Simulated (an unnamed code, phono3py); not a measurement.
## Scattering channels in CeO2 (Fm-3m), one at a time

The second- and third-order constants of CeO2 come from an earlier supercell run; what does phono3py make of them?

Experimental results on record:
- thermal conductivity 10.8 W/m/K near room temperature (given in “Predicting the lattice thermal conductivity of solids by solving the Boltzmann transport equation: AFLOW - AAPL an automated, accurate and efficient framework”, 2017, arXiv:1611.05481)

Main program and level: the unnamed code and phono3py 4.10.0; DFT r2SCAN, scalar-relativistic, plane waves, PAW, in the first sound run; inputs show where later runs differ.

### Step 1. Set-up

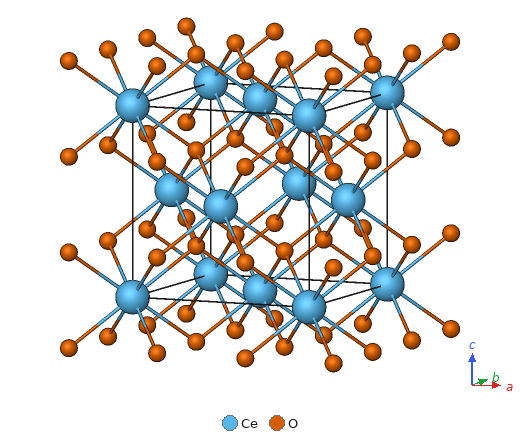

Start, viewed slightly off an axis; cerium blue, oxygen orange. This picture shows the conventional cell, with its axes. Some periodic images of atoms are drawn too.

### Step 2. Where the constants come from

The input, input.yaml:

```yaml
crystal:
  lattice:
    - [0.0, 2.7187077437, 2.7187077437]
    - [2.7187077437, 0.0, 2.7187077437]
    - [2.7187077437, 2.7187077437, 0.0]
  atoms:
    - { symbol: Ce, position: [0.0, 0.0, 0.0] }
    - { symbol: O, position: [0.25, 0.25, 0.25] }
    - { symbol: O, position: [0.75, 0.75, 0.75] }
kpoints:
  mp_grid: { grid: [6, 6, 6] }
hamiltonian:
  xc: r2scan
scf:
  occupations: { method: fixed }
output:
  eigenvalues: true
phonons:
  method: fd
  dielectric: true
  qmesh: [6, 6, 6]
  temperatures: { t_max: 1000, t_step: 50 }
  qpath:
    path:
      - [[0.0, 0.0, 0.0], [0.5, 0.0, 0.5], [0.5, 0.25, 0.75], [0.375, 0.375, 0.75], [0.0, 0.0, 0.0], [0.5, 0.5, 0.5], [0.625, 0.25, 0.625], [0.5, 0.25, 0.75], [0.5, 0.5, 0.5], [0.375, 0.375, 0.75]]
      - [[0.625, 0.25, 0.625], [0.5, 0.0, 0.5]]
    npoints: 10
  third_order: { supercell: [3, 3, 3], pair_cutoff: 4.608 }
  lattice_thermal_conductivity:
    qmesh: [19, 19, 19]
    temperatures: [100.0, 150.0, 200.0, 300.0, 400.0, 500.0, 600.0, 800.0]
    isotope_mass_variance:
      - { species: Ce, variance: 2.25e-05 }
      - { species: O, variance: 3.359e-05 }
    solution: relaxation_time
```

Command:

```
$ dft run input.yaml --threads 18 --pin off --max-ram 92160MiB --backend cuda --events-out ev --progress --plain --runs-dir out
```

The job ended after 6.5 min (1 × NVIDIA GB200 with 18 threads of Arm Neoverse V2, shared host; peak memory 2.2 GiB; 24 min of CPU time).

Numbers from this step:

```
highest frequency            : 581.5 cm⁻¹
κ at 300 K (relaxation time) : 12.55 W/m/K
dipole term                  : run
third-order blocks           : 2139
```

### Step 3. Relaxation-time solution

The base run: each mode relaxes on its own with natural isotopes, and rates are split into normal and umklapp parts.

This step: DFT r2SCAN, scalar-relativistic, plane waves, PAW; phono3py on the unnamed code's force constants (phono3py 4.10.0).

The input, phono3py.yaml:

```yaml
phono3py:
  version: "4.10.0"
  frequency_unit_conversion_factor: 15.633302
  symmetry_tolerance: 1.00000e-05

physical_unit:
  atomic_mass: "AMU"
  length: "angstrom"

space_group:
  type: "Fm-3m"
  number: 225
  Hall_symbol: "-F 4 2 3"

primitive_matrix:
- [  1.000000000000000,  0.000000000000000,  0.000000000000000 ]
- [  0.000000000000000,  1.000000000000000,  0.000000000000000 ]
- [  0.000000000000000,  0.000000000000000,  1.000000000000000 ]

supercell_matrix:
- [   3,   0,   0 ]
- [   0,   3,   0 ]
- [   0,   0,   3 ]

# [primitive_cell block left out]
unit_cell:
  lattice:
  - [     0.000000000000000,     2.718707743700000,     2.718707743700000 ] # a
  - [     2.718707743700000,     0.000000000000000,     2.718707743700000 ] # b
  - [     2.718707743700000,     2.718707743700000,     0.000000000000000 ] # c
  points:
  - symbol: Ce # 1
    coordinates: [  0.000000000000000,  0.000000000000000,  0.000000000000000 ]
    mass: 140.116000
    reduced_to: 1
  - symbol: O # 2
    coordinates: [  0.250000000000000,  0.250000000000000,  0.250000000000000 ]
    mass: 15.999000
    reduced_to: 2
  - symbol: O # 3
    coordinates: [  0.750000000000000,  0.750000000000000,  0.750000000000000 ]
    mass: 15.999000
    reduced_to: 3

# [supercell block left out]
phonon_supercell_matrix:
- [   6,   0,   0 ]
- [   0,   6,   0 ]
- [   0,   0,   6 ]

# [phonon_primitive_cell block left out]
# [phonon_supercell block left out]
nac:
  born_effective_charge:
  - # 1 (Ce)
    - [  5.727580120160703,  0.000000000000000,  0.000000000000000 ]
    - [  0.000000000000000,  5.727580120160703,  0.000000000000000 ]
    - [  0.000000000000000,  0.000000000000000,  5.727580120160703 ]
  - # 2 (O)
    - [ -2.863790060080352,  0.000000000000000,  0.000000000000000 ]
    - [  0.000000000000000, -2.863790060080352,  0.000000000000000 ]
    - [  0.000000000000000,  0.000000000000000, -2.863790060080352 ]
  - # 3 (O)
    - [ -2.863790060080352,  0.000000000000000,  0.000000000000000 ]
    - [  0.000000000000000, -2.863790060080352,  0.000000000000000 ]
    - [  0.000000000000000,  0.000000000000000, -2.863790060080352 ]
  dielectric_constant:
    - [  6.927728555990936,  0.000000000000000,  0.000000000000000 ]
    - [  0.000000000000000,  6.927728555990935,  0.000000000000000 ]
    - [  0.000000000000000,  0.000000000000000,  6.927728555990935 ]
  unit_conversion_factor: 14.399645
```

Command:

```
$ phono3py phono3py.yaml --mesh 19 19 19 --br --isotope --nu --ts 100 150 200 300 400 500 600 800
```

The log of the run:

```text
Rust backend (phonors) using rayon (8 threads).
Running in phono3py.load mode.
Spglib version 2.8.0
----------------------------- General settings -----------------------------
Run mode: conductivity-RTA
HDF5 data compression filter: gzip
Crystal structure was read from "phono3py.yaml".
Supercell (dim): [3 3 3]
Phonon supercell (dim-fc2): [6 6 6]
Primitive matrix:
  [1. 0. 0.]
  [0. 1. 0.]
  [0. 0. 1.]
Spacegroup: Fm-3m (225)
Use -v option to watch primitive cell, unit cell, and supercell structures.
NAC parameters were read from "phono3py.yaml".
fc3 was read from "fc3.hdf5".
fc2 was read from "fc2.hdf5".
----------------------------- Force constants ------------------------------
Max drift of fc3: 0.00050000 (xxz) 0.00050000 (xxz) 0.00050000 (xzx)
Max drift of fc2: 0.00220000 (zz) 0.00220000 (zz)
--------------------------- Calculation settings ---------------------------
Non-analytical term correction (NAC): True
NAC unit conversion factor:  14.39964
BZ integration: Tetrahedron-method
Temperature:  100.0  150.0  200.0  300.0  400.0 ... 800.0
Cutoff frequency: 0.01
Mesh sampling: [ 19 19 19 ]
Generating grid system ... [ 19 19 19 ]
fc3-r2q-transformation over three atoms: True
========================== Warning ==========================
 Phonon frequency of band index 1 at Gamma is calculated to be 0.082543.
 But this frequency is forced to be zero.
=============================================================
========================== Warning ==========================
 Phonon frequency of band index 2 at Gamma is calculated to be 0.082543.
 But this frequency is forced to be zero.
=============================================================
========================== Warning ==========================
 Phonon frequency of band index 3 at Gamma is calculated to be 0.082543.
 But this frequency is forced to be zero.
=============================================================
--------------------------- Phonon calculations ----------------------------
Use NAC by Gonze et al. (no real space sum in current implementation)
  PRB 50, 13035(R) (1994), PRB 55, 10355 (1997)
  G-cutoff distance: 1.21, Number of G-points: 307, Lambda: 0.33
Running harmonic phonon calculations...
-------------------- Lattice thermal conductivity (RTA) --------------------
Running heat capacity calculations...
Running velocity calculations...
Running isotope scattering calculations with tetrahedron method...
======================= Grid point 0 (1/220) =======================
q-point: ( 0.00  0.00  0.00)
Boundary mean free path (millimeter): 1000.000
Mass variance parameters: 2.25e-05 3.36e-05 3.36e-05
Number of triplets: 220
Frequency     group velocity (x, y, z)     |gv|
   0.083   (   0.000    0.000    0.000)    0.000
   0.083   (   0.000    0.000    0.000)    0.000
   0.083   (   0.000    0.000    0.000)    0.000
   8.014   (   0.000    0.000    0.000)    0.000
   8.014   (   0.000    0.000    0.000)    0.000
   8.014   (   0.000    0.000    0.000)    0.000
  13.057   (   0.000    0.000    0.000)    0.000
  13.057   (   0.000    0.000    0.000)    0.000
  13.057   (   0.000    0.000    0.000)    0.000
======================= Grid point 1 (2/220) =======================
q-point: ( 0.05  0.00  0.00)
Boundary mean free path (millimeter): 1000.000
Mass variance parameters: 2.25e-05 3.36e-05 3.36e-05
Number of triplets: 670
Frequency     group velocity (x, y, z)     |gv|
   0.643   ( -21.481   21.481   21.481)   37.206
   0.643   ( -21.481   21.481   21.481)   37.206
   1.023   ( -34.704   34.704   34.704)   60.109
   8.040   (  -1.793    1.793    1.793)    3.105
   8.040   (  -1.793    1.793    1.793)    3.105
  13.025   (   2.157   -2.157   -2.157)    3.737
  13.025   (   2.157   -2.157   -2.157)    3.737
[...]
[217 grid points left out]
======================= Grid point 1647 (220/220) =======================
q-point: (-0.26  0.47  0.21)
Boundary mean free path (millimeter): 1000.000
Mass variance parameters: 2.25e-05 3.36e-05 3.36e-05
Number of triplets: 1810
Frequency     group velocity (x, y, z)     |gv|
[...]
5.525   (  -3.402   10.783    0.000)   11.307
   5.686   (  -0.606   28.562    0.000)   28.568
   5.756   (   7.949  -18.222   -0.000)   19.881
   6.089   ( -21.322  -19.908   -0.000)   29.171
  10.553   (   1.275   51.013    0.000)   51.029
  11.050   (  -2.712  -47.714   -0.000)   47.790
  14.040   (   2.527    2.796    0.000)    3.769
  16.926   (   2.686   -1.775   -0.000)    3.219
=================== End of collection of collisions ===================
----------- Thermal conductivity (W/m-k) with tetrahedron method -----------
#  T(K)        xx         yy         zz         yz         xz         xy
  100.0      41.799     41.799     41.799      0.000     -0.000     -0.000
  150.0      24.958     24.958     24.958      0.000     -0.000     -0.000
  200.0      18.222     18.222     18.222      0.000     -0.000     -0.000
  300.0      11.991     11.991     11.991      0.000     -0.000     -0.000
  400.0       8.968      8.968      8.968      0.000     -0.000     -0.000
  500.0       7.168      7.168      7.168      0.000     -0.000     -0.000
  600.0       5.971      5.971      5.971      0.000     -0.000     -0.000
  800.0       4.477      4.477      4.477      0.000     -0.000     -0.000

Thermal conductivity related properties were written into
"kappa-m191919.hdf5".
Summary of calculation was written in "phono3py.yaml".
```

Run time: 85 s. Hardware: 8 threads of Arm Neoverse V1, shared host; peak memory 0.17 GiB.

This step gave:

| Quantity | Value |
| --- | --- |
| κ at 300 K | 11.99 W/m/K |
| κ xx, yy, zz at 300 K | 11.99, 11.99, 11.99 W/m/K |
| normal share of three-phonon scattering at 300 K | 0.48 |

W/m/K. Kappa, by row:

```csv
T (K),xx,yy,zz,yz,xz,xy
100,41.8,41.8,41.8,0,0,0
150,24.96,24.96,24.96,0,0,0
200,18.22,18.22,18.22,0,0,0
300,11.99,11.99,11.99,0,0,0
400,8.968,8.968,8.968,0,0,0
500,7.168,7.168,7.168,0,0,0
600,5.971,5.971,5.971,0,0,0
800,4.477,4.477,4.477,0,0,0
```

Lattice thermal conductivity, xx against temperature:

```csv
temperature (K),"lattice thermal conductivity, xx (W/m/K)"
100,41.8
150,25.0
200,18.2
300,12.0
400,8.97
500,7.17
600,5.97
800,4.48
```

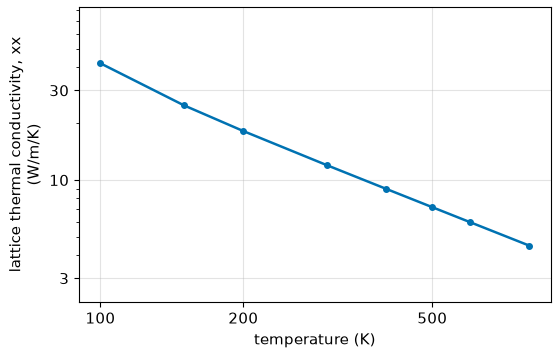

Lattice thermal conductivity, xx, plotted against temperature.

The mean scattering rate at 300 K by frequency:

```csv
frequency (THz),normal (1/ps),umklapp (1/ps)
0.36,0.0112,0.0012
1.09,0.0438,0.0123
1.82,0.0895,0.0333
2.54,0.128,0.0671
3.27,0.123,0.116
4.00,0.136,0.175
4.73,0.249,0.248
5.45,0.346,0.366
6.18,0.417,0.506
6.91,0.526,0.634
7.63,0.567,0.573
8.36,0.518,0.546
9.09,0.666,0.738
9.82,0.793,0.96
10.54,0.939,0.944
11.27,0.815,1.03
12.00,0.704,0.992
12.72,0.818,0.887
13.45,0.738,1.01
14.18,0.529,1.03
14.90,-,-
15.63,1.75,2.06
16.36,1.69,1.94
17.09,1.55,2.76
```

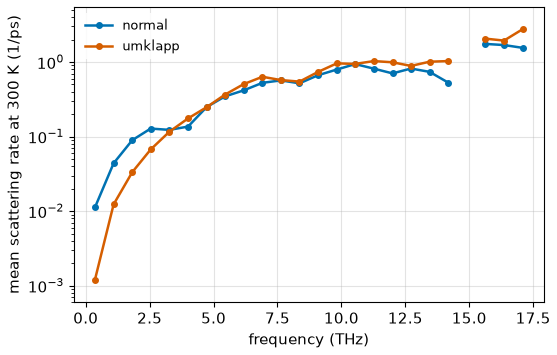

Mean scattering rate at 300 K against frequency.

The base value at 300 K is 12.0 W/(m K).

The lattice thermal conductivity, xx is 12.0 W/m/K at 300 K, going as T^-1.0 above 200 K.

### Step 4. Two programs, one set of constants

This step: DFT r2SCAN, scalar-relativistic, plane waves, PAW (unnamed code).

The unnamed code's figure includes its coherence part. Comparison, by row:

```csv
T (K),unnamed-code RTA (W/m/K),phono3py RTA (W/m/K),difference (%)
100,42.68,41.8,-2.06
150,25.53,24.96,-2.23
200,18.77,18.22,-2.93
300,12.55,11.99,-4.46
400,9.535,8.968,-5.95
500,7.743,7.168,-7.43
600,6.551,5.971,-8.85
800,5.062,4.477,-11.56
```

### Step 5. Without isotopes, third order supercell 3×3×3, supercell 6×6×6

Leaving out the isotope term shows how much the natural mass disorder scatters.

This step: DFT r2SCAN, scalar-relativistic, plane waves, PAW; phono3py on the unnamed code's force constants (phono3py 4.10.0).

phono3py.yaml is that of step 3.

Command:

```
$ phono3py phono3py.yaml --mesh 19 19 19 --br --ts 100 150 200 300 400 500 600 800
```

The log of the run:

```text
[banner, memory and clock lines left out]
Rust backend (phonors) using rayon (8 threads).
Running in phono3py.load mode.
Spglib version 2.8.0
----------------------------- General settings -----------------------------
Run mode: conductivity-RTA
HDF5 data compression filter: gzip
Crystal structure was read from "phono3py.yaml".
Supercell (dim): [3 3 3]
Phonon supercell (dim-fc2): [6 6 6]
Primitive matrix:
  [1. 0. 0.]
  [0. 1. 0.]
  [0. 0. 1.]
Spacegroup: Fm-3m (225)
Use -v option to watch primitive cell, unit cell, and supercell structures.
NAC parameters were read from "phono3py.yaml".
fc3 was read from "fc3.hdf5".
fc2 was read from "fc2.hdf5".
----------------------------- Force constants ------------------------------
Max drift of fc3: 0.00050000 (xxz) 0.00050000 (xxz) 0.00050000 (xzx)
Max drift of fc2: 0.00220000 (zz) 0.00220000 (zz)
--------------------------- Calculation settings ---------------------------
Non-analytical term correction (NAC): True
NAC unit conversion factor:  14.39964
BZ integration: Tetrahedron-method
Temperature:  100.0  150.0  200.0  300.0  400.0 ... 800.0
Cutoff frequency: 0.01
Mesh sampling: [ 19 19 19 ]
Generating grid system ... [ 19 19 19 ]
fc3-r2q-transformation over three atoms: True
========================== Warning ==========================
 Phonon frequency of band index 1 at Gamma is calculated to be 0.082543.
 But this frequency is forced to be zero.
========================== Warning ==========================
 Phonon frequency of band index 2 at Gamma is calculated to be 0.082543.
 But this frequency is forced to be zero.
========================== Warning ==========================
 Phonon frequency of band index 3 at Gamma is calculated to be 0.082543.
 But this frequency is forced to be zero.
--------------------------- Phonon calculations ----------------------------
  PRB 50, 13035(R) (1994), PRB 55, 10355 (1997)
  G-cutoff distance: 1.21, Number of G-points: 307, Lambda: 0.33
Running harmonic phonon calculations...
-------------------- Lattice thermal conductivity (RTA) --------------------
Running heat capacity calculations...
Running velocity calculations...
======================= Grid point 0 (1/220) =======================
q-point: ( 0.00  0.00  0.00)
Boundary mean free path (millimeter): 1000.000
Number of triplets: 220
Frequency     group velocity (x, y, z)     |gv|
   0.083   (   0.000    0.000    0.000)    0.000
   0.083   (   0.000    0.000    0.000)    0.000
   0.083   (   0.000    0.000    0.000)    0.000
   8.014   (   0.000    0.000    0.000)    0.000
   8.014   (   0.000    0.000    0.000)    0.000
   8.014   (   0.000    0.000    0.000)    0.000
  13.057   (   0.000    0.000    0.000)    0.000
  13.057   (   0.000    0.000    0.000)    0.000
  13.057   (   0.000    0.000    0.000)    0.000
======================= Grid point 1 (2/220) =======================
q-point: ( 0.05  0.00  0.00)
Boundary mean free path (millimeter): 1000.000
Number of triplets: 670
Frequency     group velocity (x, y, z)     |gv|
   0.643   ( -21.481   21.481   21.481)   37.206
   0.643   ( -21.481   21.481   21.481)   37.206
   1.023   ( -34.704   34.704   34.704)   60.109
   8.040   (  -1.793    1.793    1.793)    3.105
   8.040   (  -1.793    1.793    1.793)    3.105
  13.025   (   2.157   -2.157   -2.157)    3.737
  13.025   (   2.157   -2.157   -2.157)    3.737
[...]
[217 grid points left out]
======================= Grid point 1647 (220/220) =======================
q-point: (-0.26  0.47  0.21)
Boundary mean free path (millimeter): 1000.000
Number of triplets: 1810
Frequency     group velocity (x, y, z)     |gv|
[...]
5.525   (  -3.402   10.783    0.000)   11.307
   5.686   (  -0.606   28.562    0.000)   28.568
   5.756   (   7.949  -18.222   -0.000)   19.881
   6.089   ( -21.322  -19.908   -0.000)   29.171
  10.553   (   1.275   51.013    0.000)   51.029
  11.050   (  -2.712  -47.714   -0.000)   47.790
  14.040   (   2.527    2.796    0.000)    3.769
  16.926   (   2.686   -1.775   -0.000)    3.219
=================== End of collection of collisions ===================
----------- Thermal conductivity (W/m-k) with tetrahedron method -----------
#  T(K)        xx         yy         zz         yz         xz         xy
  100.0      42.084     42.084     42.084      0.000     -0.000     -0.000
  150.0      25.046     25.046     25.046      0.000     -0.000     -0.000
  200.0      18.266     18.266     18.266      0.000     -0.000     -0.000
  300.0      12.010     12.010     12.010      0.000     -0.000     -0.000
  400.0       8.978      8.978      8.978      0.000     -0.000     -0.000
  500.0       7.174      7.174      7.174      0.000     -0.000     -0.000
  600.0       5.975      5.975      5.975      0.000     -0.000     -0.000
  800.0       4.479      4.479      4.479      0.000     -0.000     -0.000

Thermal conductivity related properties were written into
"kappa-m191919.hdf5".
Summary of calculation was written in "phono3py.yaml".
```

It took 82 s on 8 threads; peak memory 0.17 GiB.

Numbers from this step:

```yaml
kappa_at_300_k: 12.01 W/m/K
kappa_xx_yy_zz_at_300_k: 12.01, 12.01, 12.01 W/m/K
```

W/m/K. Kappa, by row:

```csv
T (K),xx,yy,zz,yz,xz,xy
100,42.08,42.08,42.08,0,0,0
150,25.05,25.05,25.05,0,0,0
200,18.27,18.27,18.27,0,0,0
300,12.01,12.01,12.01,0,0,0
400,8.978,8.978,8.978,0,0,0
500,7.174,7.174,7.174,0,0,0
600,5.975,5.975,5.975,0,0,0
800,4.479,4.479,4.479,0,0,0
```

Nothing changes, since the natural mass variance of these elements is zero or negligible.

(Continued in part 2 of 5.)

[Logs are printed without paths, hosts, clocks, repeated set-up lines and the standing remarks that a program may print on its own settings, such as how far it seeks lower states.]

[Hosts, paths, dates, database ids (printed as entryN), source tags and the programs' standing remarks are cut or masked in the printed files.]

[A step with changed settings may run another functional than the one named; its input shows which.]

[Pressures of single members of a volume series are the stress at the run's cutoff; with an incomplete basis they can lie off −dE/dV of the same runs, and they are not shown converged.]
